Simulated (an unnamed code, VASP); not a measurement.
## Cross-check of KF (Carobbiite) between VASP and the unnamed code

One calculation is typed for both programs; each brings its own data sets and cutoff. How far apart do they land? The cell comes out of the VASP series on this material, whose earlier steps may have relaxed, scaled or displaced it; both programs get it as it stands.

Method: plane waves, with VASP 6.6.1 beside it; relaxation of cell and atoms at PBEsol, in the unnamed code.

## (1) The starting structure

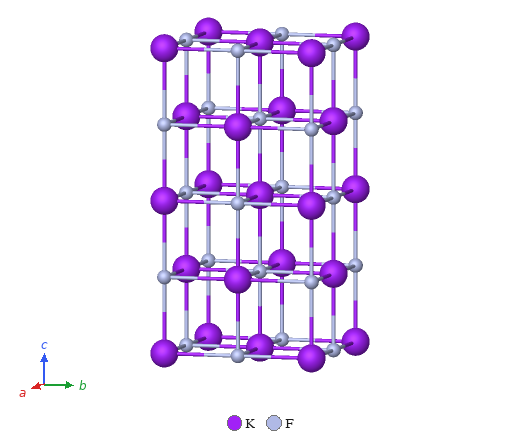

The starting structure, seen slightly off an axis (potassium purple, fluorine light blue). 1×1×2 cells are drawn. This picture shows the conventional cell, with its axes. Some periodic images of atoms are drawn too.

## (2) VASP: relaxation of cell and atoms, PBEsol

The relaxed volume is the usual yardstick between codes: its relative difference is about their pressure difference at one cell divided by the bulk modulus.

Lines of VASP's logs that name or quote its potential files are left out.

Input file INCAR:

```
SYSTEM = KF
PREC = Accurate
ENCUT = 520
EDIFF = 1E-07
NELM = 100
ISMEAR = 0
SIGMA = 0.05
LREAL = .FALSE.
ALGO = Normal
GGA = PS
NBANDS = 14
LORBIT = 11
LWAVE = .FALSE.
LCHARG = .FALSE.
KPAR = 12
IBRION = 2
NSW = 50
ISIF = 3
EDIFFG = -0.003
```

Input file POSCAR:

```
KF
1.0
    0.0000000000      2.6554339078      2.6554339078
    2.6554339078      0.0000000000      2.6554339078
    2.6554339078      2.6554339078      0.0000000000
K F
1 1
Direct
    0.0000000000      0.0000000000      0.0000000000
    0.5000000000      0.5000000000      0.5000000000
```

Input file KPOINTS:

```
Automatic mesh
0
Gamma
11 11 11
0 0 0
```

PAW data sets: K_sv and F (PBE family, release 64).

On the command line:

```console
> mpirun -np 12 vasp_std
```

Numbers of over 12 decimals in the logs are rounded to 6 here.

The program printed:

```text
[banner, memory and clock lines left out]
running   12 mpi-ranks, on    1 nodes
 distrk:  each k-point on    1 cores,   12 groups
 distr:  one band on    1 cores,    1 groups

 POSCAR found type information on POSCAR K F
 POSCAR found :  2 types and       2 ions
|                                                                             |
|           W    W    AA    RRRRR   N    N  II  N    N   GGGG   !!!           |
|           W    W   A  A   R    R  NN   N  II  NN   N  G    G  !!!           |
|           W    W  A    A  R    R  N N  N  II  N N  N  G       !!!           |
|           W WW W  AAAAAA  RRRRR   N  N N  II  N  N N  G  GGG   !            |
|           WW  WW  A    A  R   R   N   NN  II  N   NN  G    G                |
|           W    W  A    A  R    R  N    N  II  N    N   GGGG   !!!           |
|                                                                             |
|     For optimal performance we recommend to set                             |
|       NCORE = 2 up to number-of-cores-per-socket                            |
|     NCORE specifies how many cores store one orbital (NPAR=cpu/NCORE).      |
|     This setting can greatly improve the performance of VASP for DFT.       |
|     The default, NCORE=1 might be grossly inefficient on modern             |
|     multi-core architectures or massively parallel machines. Do your        |
|     Unfortunately you need to use the default for GW and RPA                |
|     calculations (for HF NCORE is supported but not extensively tested      |
|     yet).                                                                   |
|                                                                             |

|                                                                             |
|               ----> ADVICE to this user running VASP <----                  |
|                                                                             |
|     You enforced a specific xc type in the INCAR file but a different       |
|     [... a line on the potential file left out ...]
|     I HOPE YOU KNOW WHAT YOU ARE DOING!                                     |
|                                                                             |

 LDA part: xc-table for (Slater+PW92), standard interpolation
 POSCAR, INCAR and KPOINTS ok, starting setup
 FFT: planning ... GRIDC
 FFT: planning ... GRID_SOFT
 FFT: planning ... GRID
 WAVECAR not read
 entering main loop
       N       E                     dE             d eps       ncg     rms          rms(c)
DAV:   1     0.112138925606E+03    0.11214E+03   -0.82624E+03  1568   0.111E+03
DAV:   2    -0.480188239938E+01   -0.11694E+03   -0.10775E+03  2042   0.295E+02
DAV:   3    -0.952140730278E+01   -0.47195E+01   -0.46968E+01  1988   0.542E+01
DAV:   4    -0.964033243968E+01   -0.11893E+00   -0.11889E+00  2112   0.799E+00
DAV:   5    -0.964159093270E+01   -0.12585E-02   -0.12585E-02  2018   0.820E-01    0.592E+00
DAV:   6    -0.855876793502E+01    0.10828E+01   -0.31451E+00  1682   0.151E+01    0.413E+00
DAV:   7    -0.852504683687E+01    0.33721E-01   -0.78840E-02  1994   0.244E+00    0.239E+00
DAV:   8    -0.851815095735E+01    0.68959E-02   -0.52334E-02  1766   0.237E+00    0.216E-01
DAV:   9    -0.851961632243E+01   -0.14654E-02   -0.53642E-03  1972   0.625E-01    0.122E-01
DAV:  10    -0.851992241316E+01   -0.30609E-03   -0.50681E-04  1912   0.195E-01    0.756E-02
DAV:  11    -0.852015157225E+01   -0.22916E-03   -0.22859E-04  1604   0.112E-01    0.164E-02
DAV:  12    -0.852014744945E+01    0.41228E-05   -0.12503E-05  1988   0.323E-02    0.445E-03
DAV:  13    -0.852014883802E+01   -0.13886E-05   -0.29321E-06  1634   0.143E-02    0.438E-03
DAV:  14    -0.852014864281E+01    0.19521E-06   -0.73054E-07  2024   0.819E-03    0.110E-03
DAV:  15    -0.852014866443E+01   -0.21615E-07   -0.27279E-08  1016   0.151E-03
   1 F= -.85201487E+01 E0= -.85201487E+01  d E =-.852015E+01
 curvature:   0.00 expect dE= 0.000E+00 dE for cont linesearch  0.000E+00
 trial: gam= 0.00000 g(F)=  0.000E+00 g(S)=  0.287E-05 ort = 0.000E+00 (trialstep = 0.100E+01)
 search vector abs. value=  0.287E-05
 bond charge predicted
       N       E                     dE             d eps       ncg     rms          rms(c)
DAV:   1    -0.852018258441E+01   -0.33942E-04   -0.59676E-04  1946   0.247E-01    0.431E-02
DAV:   2    -0.852015392962E+01    0.28655E-04   -0.10451E-04  1826   0.930E-02    0.112E-02
DAV:   3    -0.852015057171E+01    0.33579E-05   -0.59225E-06  2626   0.234E-02    0.768E-03
DAV:   4    -0.852015018095E+01    0.39075E-06   -0.16221E-06  2958   0.924E-03    0.625E-03
DAV:   5    -0.852015062530E+01   -0.44435E-06   -0.18151E-07  2460   0.210E-03    0.775E-04
DAV:   6    -0.852015073282E+01   -0.10752E-06   -0.12111E-08   982   0.108E-03    0.145E-04
DAV:   7    -0.852015075872E+01   -0.25901E-07   -0.90619E-09   844   0.539E-04
   2 F= -.85201508E+01 E0= -.85201508E+01  d E =-.209429E-05
 trial-energy change:   -0.000002  1 .order   -0.000002   -0.000003   -0.000001
 step:   1.7993(harm=  1.7993)  dis= 0.00000  next Energy=    -8.520151 (dE=-0.258E-05)
 reached required accuracy - stopping structural energy minimisation
```

From OUTCAR (step 2):

```text
ion  position               nearest neighbor table
   1  0.000  0.000  0.000-   2 2.66   2 2.66   2 2.66   2 2.66   2 2.66   2 2.66
   2  0.500  0.500  0.500-   1 2.66   1 2.66   1 2.66   1 2.66   1 2.66   1 2.66

  LATTYP: Found a face centered cubic cell.
 ALAT       =     5.3108678156

 Subroutine GETGRP returns: Found 48 space group operations
 (whereof 48 operations were pure point group operations)

The static configuration has the point symmetry O_h .

 Found     56 irreducible k-points:

   k-points           NKPTS =     56   k-points in BZ     NKDIM =     56   number of bands    NBANDS=     14

   dimension x,y,z NGX =    28 NGY =   28 NGZ =   28
   dimension x,y,z NGXF=    56 NGYF=   56 NGZF=   56

   ENCUT  =  520.0 eV  38.22 Ry    6.18 a.u.   6.98  6.98  6.98*2*pi/ulx,y,z

   NELECT =      16.0000    total number of electrons

 k-points in reciprocal lattice and weights: Automatic mesh
   0.00000000  0.00000000  0.00000000       0.001
   0.09090909  0.00000000  0.00000000       0.006
   0.18181818  0.00000000  0.00000000       0.006
   0.27272727  0.00000000  0.00000000       0.006
   0.36363636  0.00000000  0.00000000       0.006
   0.45454545  0.00000000  0.00000000       0.006
   0.09090909  0.09090909  0.00000000       0.005
   0.18181818  0.09090909  0.00000000       0.018
   0.27272727  0.09090909  0.00000000       0.018
[...]
-0.36363636  0.45454545  0.18181818       0.018
  -0.27272727  0.45454545  0.18181818       0.018

 average (electrostatic) potential at core
       1 -35.8271       2 -77.8104

 E-fermi :  -2.6213

 k-point     1 :       0.0000    0.0000    0.0000
  band No.  band energies     occupation
    ...
      4     -12.0674      2.00000
      5     -12.0674      2.00000
      6      -2.8583      2.00000
      7      -2.8583      2.00000
      8      -2.8583      2.00000
      9       3.2665      0.00000
     10       7.8264      0.00000
     11       7.8264      0.00000
     12       7.8264      0.00000
     13       9.5274      0.00000
    ...

 k-point     2 :       0.0909    0.0000    0.0000
  band No.  band energies     occupation
    ...
      4     -12.0706      2.00000
      5     -12.0706      2.00000
      6      -2.9405      2.00000
      7      -2.8890      2.00000
      8      -2.8890      2.00000
      9       3.5068      0.00000
     10       7.6731      0.00000
     11       7.9433      0.00000
     12       7.9433      0.00000
     13       9.6081      0.00000
    ...

 k-point     3 :       0.1818    0.0000    0.0000
  band No.  band energies     occupation
    ...
      4     -12.0788      2.00000
      5     -12.0788      2.00000
      6      -3.1428      2.00000
      7      -2.9703      2.00000
      8      -2.9703      2.00000
      9       4.1580      0.00000
     10       7.3735      0.00000
     11       8.2645      0.00000
     12       8.2645      0.00000
     13       9.8514      0.00000
    ...

  Total       -0.0027966     -0.0027966     -0.0027966     -0.0000000     -0.0000000      0.0000000
  in kB       -0.1197038     -0.1197038     -0.1197038     -0.0000000     -0.0000000      0.0000000
  external PRESSURE =      -0.1197038 kB  Pullay stress =       0.0000000 kB

  energy-cutoff  :      520.00
  volume of cell :       37.43
      direct lattice vectors                 reciprocal lattice vectors
    -0.000000000  2.655030672  2.655030672    -0.188321742  0.188321742  0.188321742
     2.655030672  0.000000000  2.655030672     0.188321742 -0.188321742  0.188321742
     2.655030672  2.655030672  0.000000000     0.188321742  0.188321742 -0.188321742

 POSITION                                       TOTAL-FORCE (eV/Angst)
 -----------------------------------------------------------------------------------
      0.00000      0.00000      0.00000         0.000000      0.000000      0.000000
      2.65503      2.65503      2.65503        -0.000000     -0.000000     -0.000000
 -----------------------------------------------------------------------------------
    total drift:                                0.000000      0.000000      0.000000

  FREE ENERGIE OF THE ION-ELECTRON SYSTEM (eV)
  ---------------------------------------------------
  free  energy   TOTEN  =        -8.5201507587 eV

  energy  without entropy=       -8.5201507587  energy(sigma->0) =       -8.52015076

 reached required accuracy - stopping structural energy minimisation

 total charge
# of ion       s       p       d       tot
------------------------------------------
    1        1.958   5.579   0.035   7.571
    2        1.728   4.342   0.000   6.070
--------------------------------------------------
tot          3.686   9.921   0.035  13.641

[... 3 further parts left out ...]
```

CONTCAR:

```
KF
   1.00000000000000
    -0.0000000000000000    2.6550306723307791    2.6550306723307791
     2.6550306723307791    0.0000000000000000    2.6550306723307791
     2.6550306723307791    2.6550306723307791    0.0000000000000000
  K               F
     1     1
Direct
     0.0000000000000000    0.0000000000000000    0.0000000000000000
     0.5000000000000000    0.5000000000000000    0.5000000000000000
```

## (3) the unnamed code: relaxation of cell and atoms, PBEsol

The unnamed code runs on its default PAW (the set named soft_2) files.

The same cell, functional, mesh and smearing now go to the unnamed code, which takes its cutoff from its data sets.

Input file input.yaml:

```yaml
crystal:
  lattice:
    - [0.0, 2.6554339078, 2.6554339078]
    - [2.6554339078, 0.0, 2.6554339078]
    - [2.6554339078, 2.6554339078, 0.0]
  atoms:
    - { symbol: K, position: [0.0, 0.0, 0.0] }
    - { symbol: F, position: [0.5, 0.5, 0.5] }
hamiltonian:
  xc: pbesol
  pseudopotentials: { kind: paw }
kpoints:
  mp_grid: { grid: [11, 11, 11] }
scf:
  occupations: { method: gaussian, width: 0.05 }
relax:
  f_tol: 0.01
  max_steps: 60
  cell: { stress_tol: 0.05 }
output:
  forces: true
  stress: true
```

On the command line:

```console
> dft run input.yaml --threads 4 --pin off --max-ram 9216MiB --backend cpu --events-out ev --progress --plain --runs-dir out
```

The program printed:

```text
Engine: dft, aarch64-unknown-linux-gnu
Pseudopotentials: kind: paw
Pseudopotential: K, paw, valence charge 9, recommended cutoff 420 eV (normal), K.paw
Pseudopotential: F, paw, valence charge 7, recommended cutoff 420 eV (normal), F.paw
Functional definition: PBEsol
  exchange = pbesol_x
  correlation = pbesol_c
Crystal: 2 atoms, lattice volume = 37.449 Å³
Basis set: ecut = 420 eV, 725 PW (Γ), exchange–correlation on 54×54×54 points (8 copies of the dense FFT grid, shifted against one another)
Bands: 12, of which v1, the nominal top of the filled ones, is band 8 counted from 1 (7 counted from 0)
Symmetry: 48 space group operations
Space group: Fm-3m (ITA 225), of the structure as read, at distance tolerance 3.3e-5 Å
k-points: 56 of 1331
Non-local potential: K, projectors of the file, l = 0: 3, l = 1: 2, l = 2: 2
Non-local potential: F, projectors of the file, l = 0: 2, l = 1: 2, l = 2: 1
PAW form: soft (Blöchl's): semilocal exchange-correlation on the pseudo side does not see the compensation charge
PAW frozen core: K, regenerated for the run's functional, and the local potential with it (the file was generated under x = pbe(κ = 0.804, μ = 0.219515), c = pbe(β = 0.066725))
PAW frozen core: F, regenerated for the run's functional, and the local potential with it (the file was generated under x = pbe(κ = 0.804, μ = 0.219515), c = pbe(β = 0.066725))
PAW one-centre angular grid: K, 110 points (default); XC on 64 Gauss nodes
PAW one-centre angular grid: F, 110 points (default); XC on 64 Gauss nodes
Initial density: superposition of atomic densities (neutral atoms: chi_scale 0, normalization atom), corrected by the library's trained network
Initial wavefunctions: pseudopotential atomic-orbital guess
Functional: x = pbesol(κ = 0.804, μ = 0.123457), c = pbesol(β = 0.046)
SCF iter   1: F=—  HF=-2319.113615 eV  |F-HF|=—  |Δ(HF+E_count)|=         —  Δρ=9.89e-3  dr2=2.40e-2  ethr=1.77e-3  ⟨swp⟩=5.9  Hψ=4317  notcnv=0
preconditioner: auto → none  [insulator: Δε(μ)=5.976 eV  Ē_g=17.453 eV  σ=0.050 eV  W_gap=1.00  n_scr=14 (ndim 8)  ℏωp=22.7 eV  f_vac=0.119  D(μ)=0.00/eV (n_scr^D=0)  ε∞_Penn≈2.7]
SCF iter   2: F=—  HF=-2319.107335 eV  |F-HF|=—  |Δ(HF+E_count)|=   6.28e-3  Δρ=5.24e-3  dr2=6.11e-3  ethr=1.50e-4  ⟨swp⟩=2.0  Hψ=1731  notcnv=0
SCF iter   3: F=—  HF=-2319.105625 eV  |F-HF|=—  |Δ(HF+E_count)|=   1.71e-3  Δρ=8.01e-4  dr2=1.49e-4  ethr=3.82e-5  ⟨swp⟩=2.0  Hψ=1220  notcnv=0
SCF iter   4: F=—  HF=-2319.105633 eV  |F-HF|=—  |Δ(HF+E_count)|=   7.68e-6  Δρ=2.47e-4  dr2=6.82e-6  ethr=9.33e-7  ⟨swp⟩=3.0  Hψ=1078  notcnv=0
SCF iter   5: F=—  HF=-2319.105638 eV  |F-HF|=—  |Δ(HF+E_count)|=   5.25e-6  Δρ=4.98e-5  dr2=6.96e-7  ethr=4.26e-8  ⟨swp⟩=2.0  Hψ=1064  notcnv=0
SCF iter   6: F=-2319.105638 eV  HF=-2319.105638 eV  |F-HF|=1.04e-8  |Δ(HF+E_count)|=   1.55e-7  Δρ=5.17e-6  dr2=8.35e-9  ethr=6.25e-10  ⟨swp⟩=4.0  Hψ=1960  notcnv=0
SCF 1 converged in 6 iterations: F = -2319.105638 eV  dr2 = 8.35e-9
  greatest PAW one-centre occupation: 0.987 electrons in one spin orbital (limit 2), on the K atom at site 0 (counted from 0), in its partial waves of l = 0
relax step   1: F+E_penalty+E_count = -2319.10563794 eV  Δ(F+E_penalty+E_count) = +0.000e0 eV  max|allowed force component| = 1.443e-29 eV/Å  Δτ_max = 0.0000 Å  P = -0.084 GPa  Ω = 37.449 Å³  (6 SCF iters, dr2 threshold 1.00e-7 eV, accepted)
[...]
relax step   2: F+E_penalty+E_count = -2319.10585252 eV  Δ(F+E_penalty+E_count) = -2.146e-4 eV  max|allowed force component| = 7.893e-30 eV/Å  Δτ_max = 0.0000 Å  P = +0.005 GPa  Ω = 37.360 Å³  energy of the carried Pulay correction = +1.926e-4 eV  (4 SCF iters, dr2 threshold 1.75e-8 eV, accepted)
[...]
relax step   3: F+E_penalty+E_count = -2319.10566705 eV  Δ(F+E_penalty+E_count) = +1.855e-4 eV  max|allowed force component| = 1.095e-29 eV/Å  Δτ_max = 0.0000 Å  P = -0.006 GPa  Ω = 37.360 Å³  stress off target by 5.59e-3 GPa  SCF on the basis re-selected at this cell (its energy is not comparable with the rows above)  (5 SCF iters)
basis re-selected at this cell: Δ(F+E_penalty+E_count) = +1.855e-4 eV, ΔP = -0.010 GPa vs the last step (what re-selecting the basis moved, of the pressure what is left beyond the Pulay correction that the steps carried, after the strain that the cell walked since its last selection, with what the two solves' SCF thresholds leave and, on support functions, any second-order correction that the steps lacked; it is no m [...]
SCF converged after 5 iterations
Free energy (F): -2319.105667 eV
Harris-Foulkes:  -2319.105667 eV  (|F-HF|=4.09e-12)
Internal energy: -2319.105667 eV  (E = F + TS)
E sigma→0 (E₀):  -2319.105667 eV
Fermi energy:    4.577654 eV
--- Per-component energies (eV) ---
  E_band       = -122.929226
  E_kinetic    = 461.299714
  E_local      = -1098.682526  (includes V_loc(G=0)·N_el)
  E_nonlocal   = 87.235187
  E_hartree    = 394.387497
  E_xc         = -213.274649
  E_vxc        = -266.600348  (∫ρ·V_xc dr)
  E_paw        = -955.263490  (= ΣΔE_a)
  E_vpaw       = -94.958203  (= ΣTr[D̂ρ^β])
  E_aug_tail   = 0.002027  (compensation charges beyond the density's cutoff)
  E_ewald      = -994.959754
  E_core_change = 0.150328  (= ΣΔE_core)
  E_smearing   = -0.000000  (= −TS)
  E_closure    = 0.000000  (closes the sum)
  Σ components = -2319.105667   (vs F -2319.105667, Δ=0.00e0)
--- Forces (eV/Å), atoms counted from 1 ---
  atom   1  K     -0.00000000    -0.00000000     0.00000000
  atom   2  F      0.00000000     0.00000000    -0.00000000
  max |Σ_I F_I| component: 2.02e-29 eV/Å
--- Stress (GPa, compression-positive) ---
       -0.005587      -0.000000      -0.000000
       -0.000000      -0.005587      -0.000000
       -0.000000      -0.000000      -0.005587
  P = ⅓ Tr σ = -0.0056 GPa (-0.056 kbar)
--- Relaxed structure (2 steps of the walk, 2 accepted, 1 SCFs on fresh bases) ---
  F+E_penalty+E_count = -2319.10566705 eV   max|allowed force component| = 1.095e-29 eV/Å   (the final SCF, on the basis selected at the relaxed cell)
  cell:  # Å, volume = 37.3596 Å³
    - [0, 2.653327, 2.653327]
    - [2.653327, 0, 2.653327]
    - [2.653327, 2.653327, 0]
  atoms:
    - { symbol: K, position: [0, 0, 0] }
    - { symbol: F, position: [0.5, 0.5, 0.5] }
```

Wall time 1.3 s (4 threads of Arm Neoverse V1, shared host); peak memory 0.34 GiB; 4.3 s of CPU time.

## (4) Comparison

Known differences besides the PAW data sets themselves: both relaxations stop at a tolerance, which leaves soft axes loose, and VASP keeps its plane-wave basis; the cutoff is 420 eV in the unnamed code and 520 eV in VASP; the unnamed code makes its cores anew for this functional, VASP keeps those of its PBE data sets; VASP leaves aspherical gradient terms in its spheres out (LASPH is not set), the unnamed code keeps them; the unnamed code adds a Pulay correction to the stress that steers its cell, VASP none. Total energies have different zeros and are not compared.

The two programs side by side:

```tsv
quantity	unnamed code	VASP	difference
volume (Å³)	37.36	37.43	-0.19 %
edge a after relaxation, in the typed setting (Å)	3.752	3.755	-0.06 %
```

The walks stopped with -0.01 GPa left in the unnamed code and -0.01 GPa in VASP; each walk ends within a tolerance, so the volume difference is uncertain by about these residues over the bulk modulus, most in soft cells.

## (5) What came out

```
difference in volume (relaxation of cell and atoms, PBEsol) : -0.19 %
```

What this shows: The difference in volume is -0.19 % (relaxation of cell and atoms, PBEsol), within the 1.2 % picked in this series as the mark of a large difference, as far as the stopping tolerances let one tell. How closely two codes agree says nothing of how well the functional describes the real material.

[Lines on the potential files, build, host, timing and source positions are cut from VASP's logs without a mark.]

[Logs are printed without paths, hosts, clocks, repeated set-up lines and the standing remarks that a program may print on its own settings, such as how far it seeks lower states.]

[Hosts, paths, dates, database ids (printed as entryN), source tags and the programs' standing remarks are cut or masked in the printed files.]
